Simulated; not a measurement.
# V_H in AlH3 (Fd-3m), charge +1, part 2 of 2

Wanted: the geometry of V_H at charge +1 in AlH3 (Fd-3m), and the states that it brings. We take a cell of 64 host atoms with 1 H taken out.

Plane-wave PAW DFT, PBEsol; relaxation and single points of a defect supercell at fixed charge in a uniform background.

So far: The structure; Relaxing the atoms, PBEsol.

## (3) Single point

Level of this step: plane-wave PAW DFT, PBEsol; single point of a charged defect supercell on the structure relaxed with PBEsol.

Defect states can disperse in a cell of this size, so the energy is taken again at a 2×2×2 shifted mesh, on the relaxed structure. This run also reports how far each state near the gap is spread.

The sampling is now a 2×2×2 shifted mesh.

Input file qp1.point/input.yaml:

```yaml
crystal:
  checkpoint: "../qp1.relax.run"
  host: checkpoint
total_charge: 1
basis:
  ecutwfc: 420
  xc_grid: 2
hamiltonian:
  xc: pbesol
kpoints:
  mp_grid: { grid: [2, 2, 2], shift: [0.5, 0.5, 0.5] }
scf:
  occupations: { method: fermi_dirac, width: 0.01 }
  max_iter: 80
output:
  forces: true
  eigenvalues: true
  charged_corrections:
    epsilon: 3.61
    static_epsilon: 7.73
    defect_position: [0.5, 0.696701, 0.5]
  eigenstates: { localisation: true }
  populations: true
  band_densities: [{ bands: [v1, v1] }, { bands: [c1, c1] }]
  write_density: true
  write_potential: true
  volumetric_format: npy
checkpoint:
  read: "../qp1.relax.run"
  write: "../qp1.point.run"
  compress: false
  write_wavefunctions: false
  write_every: 100000
```

Launch:

```
$ dft run input.yaml --threads 4 --pin off --max-ram 7536MiB --backend cpu --events-out ev --progress --plain --runs-dir out
```

Numbers of over 12 decimals in the logs are rounded to 6 here.

Output:

```text
[...]
crystal.checkpoint: the structure is that of <dir>, a `relax` run, at its step 20: its result, under pbesol at a charge of 1 e; 63 atoms read, 0 with a starting moment; crystal.structure_sha256 for this input is
[...]
Crystal: 63 atoms, lattice volume = 734.122 Å³
Basis set: ecut = 420 eV, 14363 PW (Γ), exchange–correlation on 128×128×128 points (8 copies of the dense FFT grid, shifted against one another)
Bands: 110, of which v1, the nominal top of the filled ones, is band 47 counted from 1 (46 counted from 0)
Symmetry: 1 space group operations
[...]
k-points: 4 of 8 (time reversal used)
[...]
iter 1 solved again at ethr=3.83e-6 eV; its pass at ethr=3.10e-3 eV (dr2=3.60e-3 eV) is discarded
[...]
SCF iter   5: F=-9128.237195 eV  HF=-9128.237195 eV  |F-HF|=7.12e-8  |Δ(HF+E_count)|=   2.28e-7  Δρ=1.95e-6  dr2=5.55e-8  ethr=1.06e-10  ⟨swp⟩=11.2  Hψ=2644  notcnv=0
SCF 1 converged in 5 iterations: F = -9128.237195 eV  dr2 = 5.55e-8
[...]
WARN: The input density's exchange-correlation potential varies sharply where the density is thin. Do not read a vacuum level from v_tot or v_xc, or from such a field of the output density. [...]
SCF converged after 5 iterations
Free energy (F): -9128.237195 eV
[...]
Internal energy: -9128.237195 eV  (E = F + TS)
E sigma→0 (E₀):  -9128.237195 eV
Fermi energy:    0.945731 eV
[...]
--- Forces (eV/Å), atoms counted from 1 ---
  atom   1  Al    -0.00329435     0.00080576    -0.00784316
  atom   2  Al    -0.00179643     0.00247464     0.00595904
  [... 3 atoms left out ...]
  atom   6  Al    -0.01615484    -0.02139987    -0.03193730
  [... 9 atoms left out ...]
  atom  16  Al    -0.00076445    -0.01745788     0.00207527
  [... 3 atoms left out ...]
  atom  20  H      0.01861304     0.00122991     0.00196212
  [... 3 atoms left out ...]
  atom  24  H      0.02384832     0.01610824    -0.01406800
  [... 8 atoms left out ...]
  atom  33  H     -0.01039299    -0.00468111    -0.00010202
  [... 5 atoms left out ...]
  atom  39  H     -0.00732845     0.01727837     0.01716396
  [... 1 atom left out ...]
  atom  41  H     -0.00634708     0.02080143     0.01505843
  [... 5 atoms left out ...]
  atom  47  H     -0.01639216    -0.02989369     0.01826740
  [... 9 atoms left out ...]
  atom  57  H      0.00683689     0.00245536    -0.00278185
  [... 5 atoms left out ...]
  atom  63  H      0.01223411    -0.03125088    -0.01997057
  max |Σ_I F_I| component: 6.66e-5 eV/Å
--- Charged-cell corrections in eV (Makov–Payne, q = +1.000 e, ε = 3.610 of the electrons, 7.730 with the ions) ---
[...]
E_corr1          = +0.627283  (monopole, q²α_M/2εL)
  F Makov-Payne    = n/a  (the rows are of the electrons' constant alone; dft place-levels tells what screens the charge)
[...]
--- Band table (eV) ---
[...]
[... further k-points left out ...]
--- Löwdin populations: 63 sites ---
  site symbol       q [e]
     0     Al      2.2882
     1     Al      2.2864
  [... 3 atoms left out ...]
     5     Al      2.2468
  [... 9 atoms left out ...]
    15     Al      2.2468
  [... 3 atoms left out ...]
    19      H      1.2001
  [... 3 atoms left out ...]
    23      H      1.1993
  [... 8 atoms left out ...]
    32      H      1.1996
  [... 5 atoms left out ...]
    38      H      1.1989
  [... 1 atom left out ...]
    40      H      1.1778
  [... 5 atoms left out ...]
    46      H      1.1760
  [... 9 atoms left out ...]
    56      H      1.1978
  [... 5 atoms left out ...]
    62      H      1.1966
  spilling = 0.014035 (of n_electrons = 94.000000)
--- Band densities, each state counted as filled ---
  window                                       electrons  max residual (eV)  cut levels
  bands: [v1, v1]                               2.000000             2.8e-9           0
  bands: [c1, c1]                               2.000000             2.0e-4           0
```

Elapsed: 17 s, on 4 threads of Arm Neoverse V1, shared host; peak memory 1.7 GiB; 66 s of CPU time.

In the SCF lines HF is the Harris–Foulkes energy and dr2 the Hartree energy of the density residual, in eV; the loop may stop once dr2 is under the threshold and the program's other checks hold. Hψ counts applications of the Hamiltonian.

Under PBEsol at a 2×2×2 shifted mesh the largest force component on this structure is 0.03 eV/Å.

From eigenstates.tsv, first k-point; energies on the run's zero. The participation number counts the atoms that a state is spread over, of 63; bands count from 0.

```tsv
spin	band	energy (eV)	occupation	participation	largest share on	share
both	41	-1.580	2.00	38.2	H29	0.06
both	42	-1.431	2.00	35.7	H30	0.06
both	43	-1.152	2.00	35.6	H62	0.06
both	44	-1.053	2.00	39.9	H63	0.06
both	45	-0.791	2.00	31.1	H54	0.07
both	46	-0.601	2.00	40.6	H38	0.05
both	47	2.485	0.00	32.3	H20	0.07
both	48	3.180	0.00	54.5	Al5	0.04
both	49	3.229	0.00	55.4	Al15	0.03
both	50	3.333	0.00	49.1	Al6	0.04
both	51	3.511	0.00	48.7	Al4	0.05
```

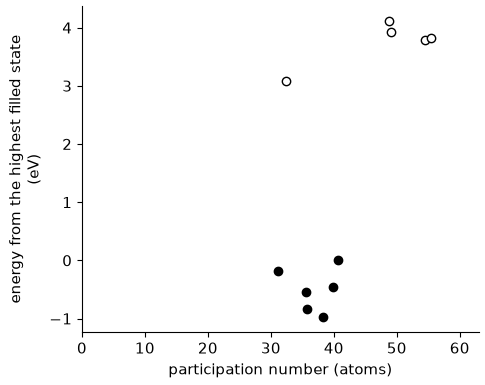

States next to the filling edge at the first k-point: energy against spread. Filled marks are occupied, open marks empty.

Under PBEsol at the first k-point of a 2×2×2 shifted mesh, the highest filled state is spread over 41 of 63 atoms, and the lowest empty one, 3.09 eV above it, is spread over 32 of 63 atoms.

Löwdin populations of the atoms near the centre, and their excess over far atoms of the same element, which can also hold differences between inequivalent host sites (the log counts sites from 0):

```tsv
atom	distance from the centre (Å)	electrons	excess
H20	1.90	1.200	0.004
H24	1.91	1.199	0.003
Al6	1.98	2.247	-0.041
Al16	1.98	2.247	-0.040
H41	2.21	1.178	-0.018
H47	2.21	1.176	-0.020
H63	2.35	1.197	0.001
H57	2.36	1.198	0.002
```

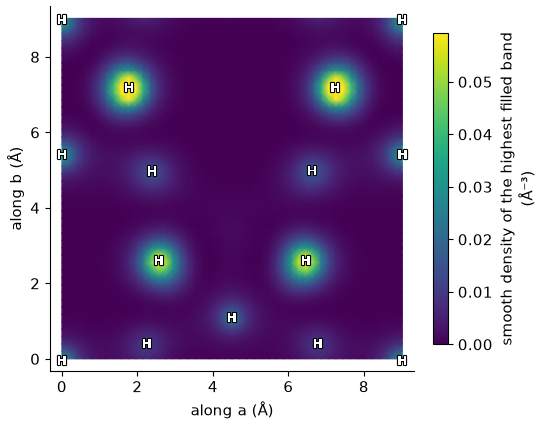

Smooth density of the highest filled band in the ab plane at fractional z = 0.500, through the centre, with atoms of H within 0.45 Å of it.

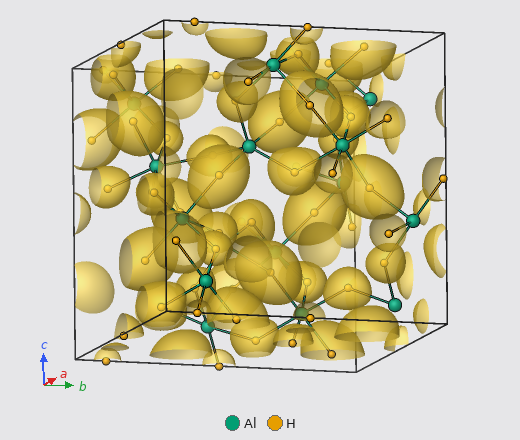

Surface of smooth density of the highest filled band = 0.0048 Å⁻³, which holds about 70 % of the integral of its size. Bonds to atoms that aren't drawn are left out.

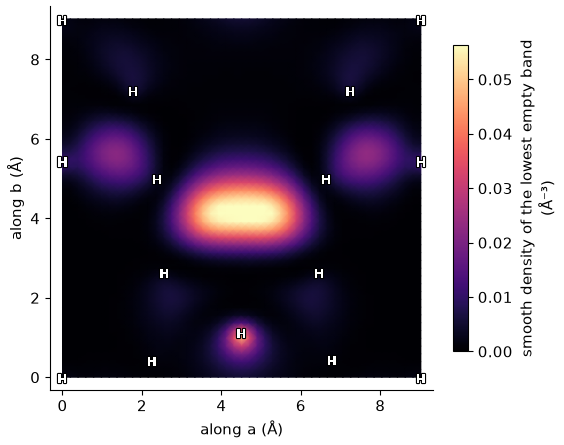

Smooth density of the lowest empty band in the ab plane at fractional z = 0.500, through the centre, with atoms of H within 0.45 Å of it.

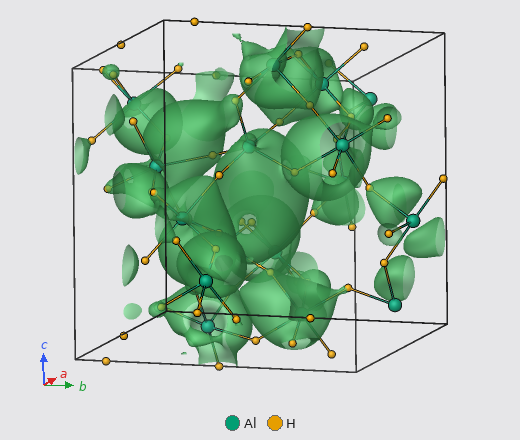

Surface of smooth density of the lowest empty band = 0.0038 Å⁻³, which holds about 70 % of the integral of its size. Bonds to atoms that aren't drawn are left out.

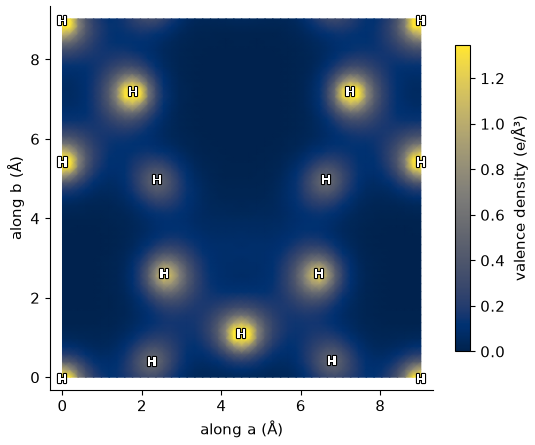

Valence density in the ab plane at fractional z = 0.500, through the centre, with atoms of H within 0.45 Å of it. It is the smooth field of the valence electrons, not physical close to the nuclei.

From the caveats of place-levels on the PBEsol run of this state at a 2×2×2 shifted mesh, each cut to its opening words:

- charge +1: it parts from the run at its places by a charge that spreads by about 2.2 Å along one vector (1.6 Å or more is wide), by its potential at epsilon 3.61, taken [...]
- charge +1: its alignment with the host at atomic sites is doubtful: the mean over the far sites moves by -0.0892 eV from their farther parts to their nearer, more than [...]

## (4) What came out

```yaml
charge: +1
total_moment: none, the run has no spin polarisation
energy_gained_in_the_first_finished_relaxation_of_this_state_as_set_up: 1.80 eV, from the randomly displaced start
largest_displacement_from_the_ideal_sites: 0.69 Å
atoms_nearest_to_the_centre: H 1.90, H 1.91, Al 1.98, Al 1.98, H 2.21, H 2.21 Å
highest_filled_state_at_the_first_k_point: spread over 41 of 63 atoms
lowest_empty_state_at_the_first_k_point: 3.09 eV above it, spread over 32 of 63 atoms
```

In words: At charge +1 the cell relaxes by 1.80 eV from its start (a figure that depends in part on that start) in its first finished relaxation; after the last one (PBEsol) atoms stand up to 0.69 Å from the ideal sites; at the first k-point the highest filled state is spread over 41 of 63 atoms and the lowest empty one lies 3.09 eV above it. place-levels (PBEsol) holds charge +1 at 0 μB, and puts (+1/0) at 1.74 eV (no change of the lowest state) above the valence top, with a gap of 2.94 eV. The energy fell by 1.802 eV from the randomly displaced start; against the sites as typed, H20 ends farthest off, by 0.69 Å, once the mean shift is taken out. Against a neutral run at the same places, place-levels reads the difference in charge as wide (2.20 Å where it is widest against the cell, wide from 1.56 Å); the carrier so read can be that of either run. Limits: PBEsol makes the gap too small and tends to spread out bound carriers.

[Logs are printed without paths, hosts, clocks, repeated set-up lines and the standing remarks that a program may print on its own settings, such as how far it seeks lower states.]

[Hosts, paths, dates, database ids (printed as entryN), source tags and the programs' standing remarks are cut or masked in the printed files.]

[A defect's name tells the site on which it was built; relaxed atoms can leave that site.]

[For some hosts the program warned that the k-mesh of the response run may be too coarse for force constants and the static dielectric constant; such warnings are not shown here.]
